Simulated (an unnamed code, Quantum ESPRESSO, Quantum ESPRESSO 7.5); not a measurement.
**Ti(0001), 4 layers against a metal electrode**

Wanted: the capacitance of Ti(0001), 4 layers by the effective screening medium.

Program: Quantum ESPRESSO 7.5. Level of theory: plane-wave DFT, PBE, GBRV ultrasoft pseudopotentials (geometry by the unnamed code with PAW datasets; geometry under PBE). Results are calculated unless marked as measured.

Experimental background.

For Ti (polycrystalline sample, no single face), “Anisotropic work function of elemental crystals” (2019, arxiv:1902.07811) quotes earlier work: work function, loosely compared (polycrystalline sample, no single face) 4.33 eV.

## 1. The starting structure

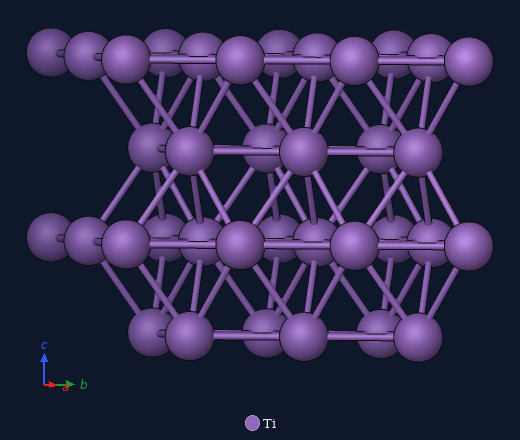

The cell as given, from the side, with the c axis up (titanium purple). 2×3×1 cells are drawn. Some periodic images of atoms are drawn too.

The cell holds 4 atoms: 4 Ti. Cell: a = 2.950 Å, b = 2.950 Å, c = 22.027 Å, α = 90.0°, β = 90.0°, γ = 60.0°. It derives from Ti. Vacuum lies along c.

## 2. Geometry from the unnamed code

The geometry comes first, from a plane-wave PAW code, so that the later runs on this slab share one structure.

Contents of input.yaml:

```yaml
crystal:
  lattice:
    - [2.95, 0.0, 0.0]
    - [1.475, 2.5547749412, 0.0]
    - [0.0, 0.0, 22.0269]
  atoms:
    - { symbol: Ti, position: [0.6666666667, 0.6666666667, 0.3404927611] }
    - { symbol: Ti, position: [0.0, 0.0, 0.4468309204] }
    - { symbol: Ti, position: [0.6666666667, 0.6666666667, 0.5531690796] }
    - { symbol: Ti, position: [0.0, 0.0, 0.6595072389] }
kpoints:
  mp_grid: { grid: [12, 12, 1] }
hamiltonian:
  xc: pbe
scf:
  occupations: { method: fermi_dirac, width: 0.1 }
  convergence: { dr2_threshold: 1.0e-08 }
efield:
  axis: 3
  dipole_correction: true
  ramp_position: 0.97
  ramp_width: 0.04
relax:
  f_tol: 0.01
  constraints: [{ sites: [0, 1] }]
output:
  write_potential: true
  write_density: true
  volumetric_format: npy
```

Run with:

```console
$ dft run input.yaml --threads 4 --pin off --max-ram 8192MiB --backend cpu --events-out ev --progress --plain --runs-dir out
```

Numbers of over 12 decimals in the logs are rounded to 6 here.

Log:

```text
Engine: dft, aarch64-unknown-linux-gnu
Pseudopotentials: kind: paw
Pseudopotential: Ti, paw, valence charge 12, recommended cutoff 420 eV (normal), Ti.paw
Functional definition: PBE
  parameter kappa = 0.804
  parameter beta = 0.066725
  exchange = pbe_x(kappa = kappa, mu = beta*pi^2/3)
  correlation = pbe_c(beta = beta)
Crystal: 4 atoms, lattice volume = 166.008 Å³
Basis set: ecut = 420 eV, 3169 PW (Γ), exchange–correlation on 40×40×300 points (8 copies of the dense FFT grid, shifted against one another)
Bands: 29, of which v1, the nominal top of the filled ones, is band 24 counted from 1 (23 counted from 0)
Symmetry: 6 space group operations
k-points: 19 of 144 (time reversal used)
Non-local potential: Ti, projectors of the file, l = 0: 3, l = 1: 2, l = 2: 3, l = 3: 1
PAW form: soft (Blöchl's): semilocal exchange-correlation on the pseudo side does not see the compensation charge
PAW one-centre angular grid: Ti, 590 points (default); XC on 64 Gauss nodes
Initial density: superposition of atomic densities (neutral atoms: chi_scale 0, normalization atom), corrected by the library's trained network
Initial wavefunctions: pseudopotential atomic-orbital guess
Functional: x = pbe(κ = 0.804, μ = 0.219515), c = pbe(β = 0.066725)
SCF iter   1: F=—  HF=-9996.828570 eV  |F-HF|=—  |Δ(HF+E_count)|=         —  Δρ=6.71e-3  dr2=4.31e-1  ethr=1.77e-3  p=-0.002 e·Å  D=-2.16e-3 V/Å  ΔV_dip=0.05 eV  dr2_dipole=1.93e-2  V_vac-E_F(+/−)=4.12/4.07 eV  ⟨swp⟩=6.3  Hψ=5477  notcnv=0
efield: sawtooth ramp at fractional position 0.9700 (set: `efield.ramp_position`, or a place that a band, a saddle search or an elastic batch's reference lends), width 0.0400; the density the first Hamiltonian is built on has a dipole p = -0.002 e·Å; the dipole correction subtracts the counter field D = -2.16e-3 V/Å, which shifts the + side's vacuum level by +0.05 eV against the − side's; the planar-averaged density in the ramp window peaks in size at 1.4e-4 e/Å³
automatic band count: the SCF goes on with 34 bands, as 29 were too few: the levels above may hold too much charge
preconditioner: auto → LDOS  [metal: Δε(μ)=0.032 eV  Ē_g=2.762 eV  σ=0.100 eV  W_gap=0.08  n_scr=14 (ndim 8)  ℏωp=11.5 eV  f_vac=0.493  D(μ)=8.40/eV (n_scr^D=98)  β→1.0]
SCF iter   2: F=—  HF=-9996.820789 eV  |F-HF|=—  |Δ(HF+E_count)|=   7.78e-3  Δρ=2.33e-3  dr2=2.15e-2  ethr=8.97e-4  p=-0.000 e·Å  D=-2.66e-4 V/Å  ΔV_dip=0.01 eV  dr2_dipole=7.14e-6  V_vac-E_F(+/−)=4.36/4.36 eV  ⟨swp⟩=1.9  Hψ=853  notcnv=0
SCF iter   3: F=—  HF=-9996.820355 eV  |F-HF|=—  |Δ(HF+E_count)|=   4.34e-4  Δρ=7.65e-4  dr2=2.92e-3  ethr=4.47e-5  p=-0.000 e·Å  D=-1.97e-4 V/Å  ΔV_dip=0.00 eV  dr2_dipole=1.33e-4  V_vac-E_F(+/−)=4.36/4.36 eV  ⟨swp⟩=2.0  Hψ=795  notcnv=0
SCF iter   4: F=—  HF=-9996.820213 eV  |F-HF|=—  |Δ(HF+E_count)|=   1.42e-4  Δρ=2.07e-4  dr2=9.17e-5  ethr=6.09e-6  p=-0.000 e·Å  D=-9.06e-5 V/Å  ΔV_dip=0.00 eV  dr2_dipole=3.65e-6  V_vac-E_F(+/−)=4.39/4.39 eV  ⟨swp⟩=2.0  Hψ=801  notcnv=0
SCF iter   5: F=—  HF=-9996.820321 eV  |F-HF|=—  |Δ(HF+E_count)|=   1.08e-4  Δρ=1.10e-4  dr2=4.58e-5  ethr=1.91e-7  p=-0.000 e·Å  D=-2.00e-5 V/Å  ΔV_dip=0.00 eV  dr2_dipole=1.94e-7  V_vac-E_F(+/−)=4.40/4.40 eV  ⟨swp⟩=3.2  Hψ=1243  notcnv=0
SCF iter   6: F=—  HF=-9996.820321 eV  |F-HF|=—  |Δ(HF+E_count)|=   2.97e-7  Δρ=4.10e-5  dr2=6.91e-6  ethr=9.55e-8  p=-0.000 e·Å  D=-3.70e-6 V/Å  ΔV_dip=0.00 eV  dr2_dipole=1.56e-8  V_vac-E_F(+/−)=4.40/4.40 eV  ⟨swp⟩=2.1  Hψ=808  notcnv=0
SCF iter   7: F=—  HF=-9996.820327 eV  |F-HF|=—  |Δ(HF+E_count)|=   5.99e-6  Δρ=1.16e-5  dr2=3.95e-7  ethr=1.44e-8  p=0.000 e·Å  D=3.52e-6 V/Å  ΔV_dip=-0.00 eV  dr2_dipole=1.64e-8  V_vac-E_F(+/−)=4.41/4.41 eV  ⟨swp⟩=1.7  Hψ=689  notcnv=0
SCF iter   8: F=—  HF=-9996.820327 eV  |F-HF|=—  |Δ(HF+E_count)|=   3.38e-7  Δρ=5.11e-6  dr2=7.36e-8  ethr=8.24e-10  p=0.000 e·Å  D=5.06e-6 V/Å  ΔV_dip=-0.00 eV  dr2_dipole=1.48e-10  V_vac-E_F(+/−)=4.41/4.41 eV  ⟨swp⟩=2.2  Hψ=907  notcnv=0
SCF iter   9: F=-9996.820327 eV  HF=-9996.820327 eV  |F-HF|=8.48e-10  |Δ(HF+E_count)|=   1.09e-8  Δρ=1.46e-6  dr2=3.56e-9  ethr=2.08e-11  p=0.000 e·Å  D=4.37e-6 V/Å  ΔV_dip=-0.00 eV  dr2_dipole=4.12e-11  V_vac-E_F(+/−)=4.41/4.41 eV  ⟨swp⟩=7.7  Hψ=4085  notcnv=0
SCF 1 converged in 9 iterations: F = -9996.820327 eV  dr2 = 3.56e-9
  greatest PAW one-centre occupation: 0.999 electrons in one spin orbital (limit 2), on the Ti atom at site 1 (counted from 0), in its partial waves of l = 0
relax step   1: F+E_penalty+E_count = -9996.82032750 eV  Δ(F+E_penalty+E_count) = +0.000e0 eV  max|allowed force component| = 6.136e-1 eV/Å  Δτ_max = 0.0000 Å  (9 SCF iters, accepted)
Bands: 34, of which v1, the nominal top of the filled ones, is band 24 counted from 1 (23 counted from 0)
Initial density: handed on by an earlier stage of this run
Initial wavefunctions: those handed on with the density
SCF iter   1: F=—  HF=-9997.020280 eV  |F-HF|=—  |Δ(HF+E_count)|=         —  Δρ=1.64e-2  dr2=3.21e0  ethr=3.10e-3  p=0.000 e·Å  D=4.38e-6 V/Å  ΔV_dip=-0.00 eV  dr2_dipole=2.32e-1  V_vac-E_F(+/−)=4.45/4.45 eV  ⟨swp⟩=4.7  Hψ=1832  notcnv=0
efield: sawtooth ramp at fractional position 0.9700 (set: `efield.ramp_position`, or a place that a band, a saddle search or an elastic batch's reference lends), width 0.0400; the density the first Hamiltonian is built on has a dipole p = 0.000 e·Å; the dipole correction subtracts the counter field D = 4.38e-6 V/Å, which shifts the + side's vacuum level by -0.00 eV against the − side's; the planar-averaged density in the ramp window peaks in size at 1.3e-5 e/Å³
preconditioner: auto → LDOS  [metal: Δε(μ)=0.006 eV  Ē_g=2.864 eV  σ=0.100 eV  W_gap=0.02  n_scr=14 (ndim 8)  ℏωp=11.5 eV  f_vac=0.505  D(μ)=7.32/eV (n_scr^D=72)  β→1.0]
SCF iter   2: F=—  HF=-9996.896615 eV  |F-HF|=—  |Δ(HF+E_count)|=   1.24e-1  Δρ=7.49e-3  dr2=4.66e-1  ethr=3.10e-3  p=0.018 e·Å  D=1.99e-2 V/Å  ΔV_dip=-0.44 eV  dr2_dipole=9.08e-2  V_vac-E_F(+/−)=3.99/4.43 eV  ⟨swp⟩=2.1  Hψ=1125  notcnv=0
SCF iter   3: F=—  HF=-9996.865097 eV  |F-HF|=—  |Δ(HF+E_count)|=   3.15e-2  Δρ=2.66e-3  dr2=6.54e-2  ethr=9.71e-4  p=0.007 e·Å  D=7.97e-3 V/Å  ΔV_dip=-0.18 eV  dr2_dipole=1.29e-2  V_vac-E_F(+/−)=4.26/4.43 eV  ⟨swp⟩=2.1  Hψ=997  notcnv=0
SCF iter   4: F=—  HF=-9996.859763 eV  |F-HF|=—  |Δ(HF+E_count)|=   5.33e-3  Δρ=1.09e-3  dr2=8.14e-3  ethr=1.36e-4  p=0.007 e·Å  D=7.68e-3 V/Å  ΔV_dip=-0.17 eV  dr2_dipole=2.58e-3  V_vac-E_F(+/−)=4.26/4.43 eV  ⟨swp⟩=2.1  Hψ=996  notcnv=0
[...]
SCF iter   4: F=—  HF=-9996.876333 eV  |F-HF|=—  |Δ(HF+E_count)|=   5.27e-4  Δρ=2.37e-4  dr2=2.13e-4  ethr=1.55e-5  p=0.001 e·Å  D=1.52e-3 V/Å  ΔV_dip=-0.03 eV  dr2_dipole=5.86e-5  V_vac-E_F(+/−)=4.39/4.43 eV  ⟨swp⟩=2.0  Hψ=787  notcnv=0
SCF iter   5: F=—  HF=-9996.876354 eV  |F-HF|=—  |Δ(HF+E_count)|=   2.14e-5  Δρ=9.38e-5  dr2=4.14e-5  ethr=4.43e-7  p=0.002 e·Å  D=1.79e-3 V/Å  ΔV_dip=-0.04 eV  dr2_dipole=6.85e-6  V_vac-E_F(+/−)=4.39/4.43 eV  ⟨swp⟩=2.1  Hψ=879  notcnv=0
SCF iter   6: F=—  HF=-9996.876379 eV  |F-HF|=—  |Δ(HF+E_count)|=   2.45e-5  Δρ=4.05e-5  dr2=9.45e-6  ethr=8.63e-8  p=0.002 e·Å  D=2.00e-3 V/Å  ΔV_dip=-0.04 eV  dr2_dipole=7.83e-7  V_vac-E_F(+/−)=4.38/4.42 eV  ⟨swp⟩=2.1  Hψ=838  notcnv=0
SCF iter   7: F=—  HF=-9996.876384 eV  |F-HF|=—  |Δ(HF+E_count)|=   5.70e-6  Δρ=1.54e-5  dr2=1.15e-6  ethr=1.97e-8  p=0.002 e·Å  D=2.13e-3 V/Å  ΔV_dip=-0.05 eV  dr2_dipole=1.79e-7  V_vac-E_F(+/−)=4.38/4.42 eV  ⟨swp⟩=2.0  Hψ=781  notcnv=0
SCF iter   8: F=—  HF=-9996.876385 eV  |F-HF|=—  |Δ(HF+E_count)|=   1.95e-7  Δρ=5.82e-6  dr2=2.53e-7  ethr=2.40e-9  p=0.002 e·Å  D=2.22e-3 V/Å  ΔV_dip=-0.05 eV  dr2_dipole=1.86e-8  V_vac-E_F(+/−)=4.37/4.42 eV  ⟨swp⟩=2.2  Hψ=848  notcnv=0
SCF iter   9: F=—  HF=-9996.876385 eV  |F-HF|=—  |Δ(HF+E_count)|=   1.01e-8  Δρ=1.86e-6  dr2=1.00e-8  ethr=5.28e-10  p=0.002 e·Å  D=2.26e-3 V/Å  ΔV_dip=-0.05 eV  dr2_dipole=1.99e-11  V_vac-E_F(+/−)=4.37/4.42 eV  ⟨swp⟩=2.3  Hψ=837  notcnv=0
SCF iter  10: F=-9996.876385 eV  HF=-9996.876385 eV  |F-HF|=3.34e-9  |Δ(HF+E_count)|=   2.58e-9  Δρ=9.91e-7  dr2=4.28e-9  ethr=2.08e-11  p=0.002 e·Å  D=2.28e-3 V/Å  ΔV_dip=-0.05 eV  dr2_dipole=2.75e-10  V_vac-E_F(+/−)=4.37/4.42 eV  ⟨swp⟩=9.4  Hψ=3747  notcnv=0
SCF 3 converged in 10 iterations: F = -9996.876385 eV  dr2 = 4.28e-9
  greatest PAW one-centre occupation: 0.999 electrons in one spin orbital (limit 2), on the Ti atom at site 2 (counted from 0), in its partial waves of l = 0
relax step   3: F+E_penalty+E_count = -9996.87638468 eV  Δ(F+E_penalty+E_count) = -1.674e-2 eV  max|allowed force component| = 1.190e-2 eV/Å  Δτ_max = 0.0899 Å  (10 SCF iters, accepted)
[...]
relax step   4: F+E_penalty+E_count = -9996.87644855 eV  Δ(F+E_penalty+E_count) = -6.387e-5 eV  max|allowed force component| = 1.063e-2 eV/Å  Δτ_max = 0.0127 Å  (8 SCF iters, accepted)
SCF iter   1: F=—  HF=-9996.876530 eV  |F-HF|=—  |Δ(HF+E_count)|=         —  Δρ=5.96e-4  dr2=7.19e-3  ethr=1.36e-4  p=0.002 e·Å  D=2.27e-3 V/Å  ΔV_dip=-0.05 eV  dr2_dipole=1.79e-3  V_vac-E_F(+/−)=4.37/4.42 eV  ⟨swp⟩=1.2  Hψ=956  notcnv=0
efield: sawtooth ramp at fractional position 0.9700 (set: `efield.ramp_position`, or a place that a band, a saddle search or an elastic batch's reference lends), width 0.0400; the density the first Hamiltonian is built on has a dipole p = 0.002 e·Å; the dipole correction subtracts the counter field D = 2.27e-3 V/Å, which shifts the + side's vacuum level by -0.05 eV against the − side's; the planar-averaged density in the ramp window peaks in size at 8.6e-6 e/Å³
preconditioner: auto → LDOS  [metal: Δε(μ)=0.011 eV  Ē_g=2.805 eV  σ=0.100 eV  W_gap=0.03  n_scr=14 (ndim 8)  ℏωp=11.5 eV  f_vac=0.497  D(μ)=7.84/eV (n_scr^D=86)  β→1.0]
SCF iter   2: F=—  HF=-9996.876434 eV  |F-HF|=—  |Δ(HF+E_count)|=   9.65e-5  Δρ=1.69e-4  dr2=1.90e-4  ethr=1.50e-5  p=0.002 e·Å  D=2.12e-3 V/Å  ΔV_dip=-0.05 eV  dr2_dipole=5.39e-6  V_vac-E_F(+/−)=4.38/4.42 eV  ⟨swp⟩=1.0  Hψ=798  notcnv=0
SCF iter   3: F=—  HF=-9996.876439 eV  |F-HF|=—  |Δ(HF+E_count)|=   5.26e-6  Δρ=6.58e-5  dr2=2.93e-5  ethr=3.96e-7  p=0.002 e·Å  D=2.22e-3 V/Å  ΔV_dip=-0.05 eV  dr2_dipole=5.02e-6  V_vac-E_F(+/−)=4.37/4.42 eV  ⟨swp⟩=1.8  Hψ=675  notcnv=0
SCF iter   4: F=—  HF=-9996.876469 eV  |F-HF|=—  |Δ(HF+E_count)|=   3.00e-5  Δρ=8.86e-6  dr2=9.27e-7  ethr=6.10e-8  p=0.002 e·Å  D=2.24e-3 V/Å  ΔV_dip=-0.05 eV  dr2_dipole=2.27e-7  V_vac-E_F(+/−)=4.37/4.42 eV  ⟨swp⟩=2.0  Hψ=785  notcnv=0
SCF iter   5: F=—  HF=-9996.876469 eV  |F-HF|=—  |Δ(HF+E_count)|=   1.39e-7  Δρ=4.21e-6  dr2=2.01e-7  ethr=1.93e-9  p=0.002 e·Å  D=2.26e-3 V/Å  ΔV_dip=-0.05 eV  dr2_dipole=5.01e-8  V_vac-E_F(+/−)=4.37/4.42 eV  ⟨swp⟩=1.9  Hψ=807  notcnv=0
SCF iter   6: F=-9996.876469 eV  HF=-9996.876469 eV  |F-HF|=3.07e-10  |Δ(HF+E_count)|=   6.09e-9  Δρ=1.29e-6  dr2=6.26e-9  ethr=2.08e-11  p=0.002 e·Å  D=2.28e-3 V/Å  ΔV_dip=-0.05 eV  dr2_dipole=5.62e-10  V_vac-E_F(+/−)=4.37/4.42 eV  ⟨swp⟩=9.1  Hψ=4408  notcnv=0
SCF 5 converged in 6 iterations: F = -9996.876469 eV  dr2 = 6.26e-9
relax step   5: F+E_penalty+E_count = -9996.87646912 eV  Δ(F+E_penalty+E_count) = -2.057e-5 eV  max|allowed force component| = 6.205e-4 eV/Å  Δτ_max = 0.0037 Å  (6 SCF iters, accepted)
NSCF: frozen V_eff on 19 k-points
the band table was solved once a step of the walk had ended and its energy, with any forces and stress, was formed, with the checks that follow a solve (2840 applications of the Hamiltonian). They found nothing against the state; the energy, forces and stress were not computed again (output.eigenvalues in the input reference)
WARN: The output density's exchange-correlation potential varies sharply where the density is thin. Do not read a vacuum level from v_tot or v_xc, or from such a field of the output density. On a cell that repeats whose density bears no net charge and no dipole along the vacuum's axis use v_es (v_loc + v_h of the components); under efield.dipole_correction with no amplitude use v_es + v_field, which holds any externa [...]
SCF converged after 6 iterations
Free energy (F): -9996.876469 eV
Harris-Foulkes:  -9996.876469 eV  (|F-HF|=3.07e-10)
Internal energy: -9996.623679 eV  (E = F + TS)
E sigma→0 (E₀):  -9996.750074 eV
Entropy (-TS):   -0.252790 eV (-63.198 meV/atom)
Fermi energy:    3.199733 eV
Dipole field:    D = 0.002312 V/Å  (p = 0.002121 e·Å, saw-weighted, corrected)
Work function:   Φ+ = 4.3728 eV   Φ− = 4.4238 eV
Levels:          The Fermi level and band energies are counted from a zero that moves with the ramp; work functions are not
--- Per-component energies (eV) ---
  E_band       = -1116.996764
  E_kinetic    = 1085.812840
  E_local      = -38475.723657  (includes V_loc(G=0)·N_el)
  E_nonlocal   = 34.284605
  E_hartree    = 18703.391791
  E_xc         = -386.999369
  E_vxc        = -483.849810  (∫ρ·V_xc dr)
  E_paw        = -4190.786099  (= ΣΔE_a)
  E_vpaw       = -684.275904  (= ΣTr[D̂ρ^β])
  E_aug_tail   = 0.000484  (compensation charges beyond the density's cutoff)
  E_efield     = 0.000002  (sawtooth field / dipole correction)
  E_vefield    = -0.022923  (∫n·V_field dr)
  E_ewald      = 13233.395724
  E_smearing   = -0.252790  (= −TS)
  E_closure    = 0.000000  (closes the sum)
  Σ components = -9996.876469   (vs F -9996.876469, Δ=0.00e0)
--- Forces (eV/Å), atoms counted from 1 ---
  atom   1  Ti    -0.00000000     0.00000000     0.60372325
  atom   2  Ti    -0.00000000    -0.00000000    -0.60434645
  atom   3  Ti     0.00000000     0.00000000     0.00003538
  atom   4  Ti     0.00000000    -0.00000000     0.00062054
  max |Σ_I F_I| component: 3.27e-5 eV/Å
--- Band table (eV; the first three rows and the last of 19) ---
  k-point 0: bands = [... 20 lower, 2.9654, 3.1916, 3.6279, 3.7153, 3.8437, 3.8437, 3.9164, 3.9164, ... 6 higher]
  k-point 1: bands = [... 20 lower, 2.9037, 3.1593, 3.4550, 3.5532, 3.7545, 3.8463, 3.9475, 4.0021, ... 6 higher]
  k-point 2: bands = [... 20 lower, 2.6616, 2.9288, 3.0617, 3.3657, 3.4713, 3.6373, 3.9139, 4.1517, ... 6 higher]
  k-point 18: bands = [... 20 lower, 2.0311, 2.4189, 2.5032, 3.1483, 3.1567, 3.2901, 3.3273, 3.4807, ... 6 higher]
--- Relaxed structure (5 steps of the walk, 5 accepted, 0 SCFs on fresh bases) ---
  F+E_penalty+E_count = -9996.87646912 eV   max|allowed force component| = 6.205e-4 eV/Å
  atoms:
    - { symbol: Ti, position: [0.666667, 0.666667, 0.340493] }
    - { symbol: Ti, position: [0.0, 0.0, 0.446831] }
    - { symbol: Ti, position: [0.666667, 0.666667, 0.555918] }
    - { symbol: Ti, position: [0, 0, 0.654281] }
```

Run time: 13 s. Hardware: 4 threads of Arm Neoverse V2, shared host; peak memory 0.46 GiB; 48 s of CPU time.

The steps of the relaxation:

```csv
step,energy less that of the first step (eV),largest force component (eV/Å)
1,0.0000,0.6136
2,-0.0393,0.4318
3,-0.0561,0.0119
4,-0.0561,0.0106
5,-0.0561,0.0006
```

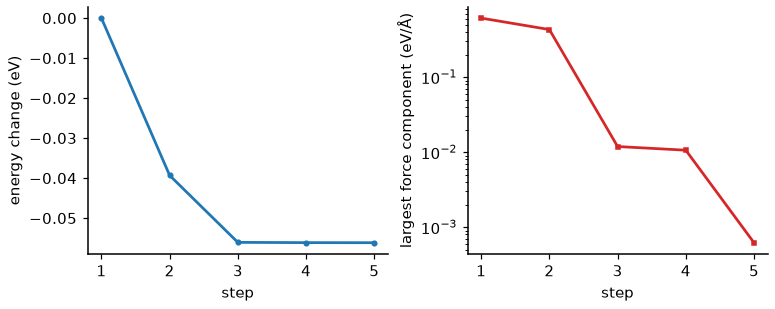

Energy and largest force along the relaxation.

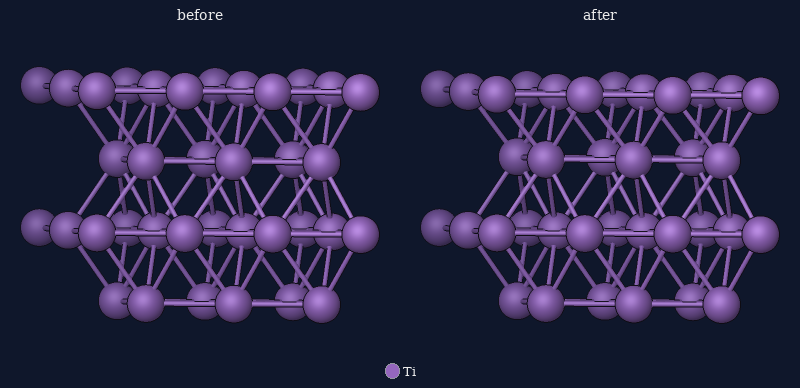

Before and after, at one scale.

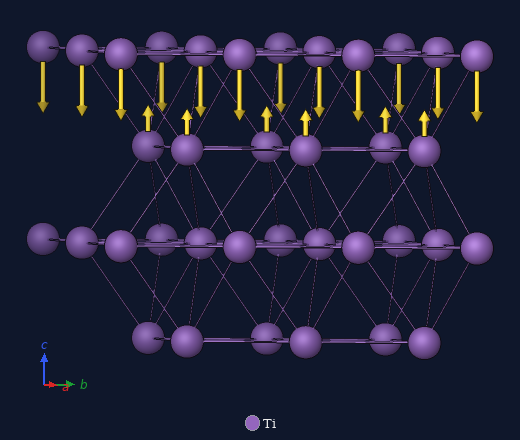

Displacements in the relaxation, exaggerated; the longest in the cell stands for 0.12 Å. 2×3×1 cells are drawn. Some periodic images of atoms are drawn too.

The atoms that moved most (Å):

```csv
atom,dx,dy,dz,length
Ti4,0.000,0.000,-0.115,0.115
Ti3,0.000,0.000,0.061,0.061
```

The relaxation lowers the energy by 14 meV an atom. Held were the atoms numbered 1 and 2; the forces quoted are those on the free ones.

Read from the output:

```
free energy                     : -9996.8765 eV
energy at zero smearing         : -9996.7501 eV
smearing term TS                : 0.2528 eV
Fermi energy                    : 3.200 eV
symmetry operations             : 6
work function of the upper face : 4.373 eV
work function of the lower face : 4.424 eV
dipole along the normal         : 0.002121 e·Å
```

[end of part 1 of 6]

[Logs are printed without paths, hosts, clocks, repeated set-up lines and the standing remarks that a program may print on its own settings, such as how far it seeks lower states.]

[Hosts, paths, dates, database ids (printed as entryN), source tags and the programs' standing remarks are cut or masked in the printed files.]

[Maps of the electrostatic potential energy from the unnamed code leave out the sawtooth potential of an applied field or a dipole correction, so their vacuum need not be flat; planar profiles and work functions include it.]
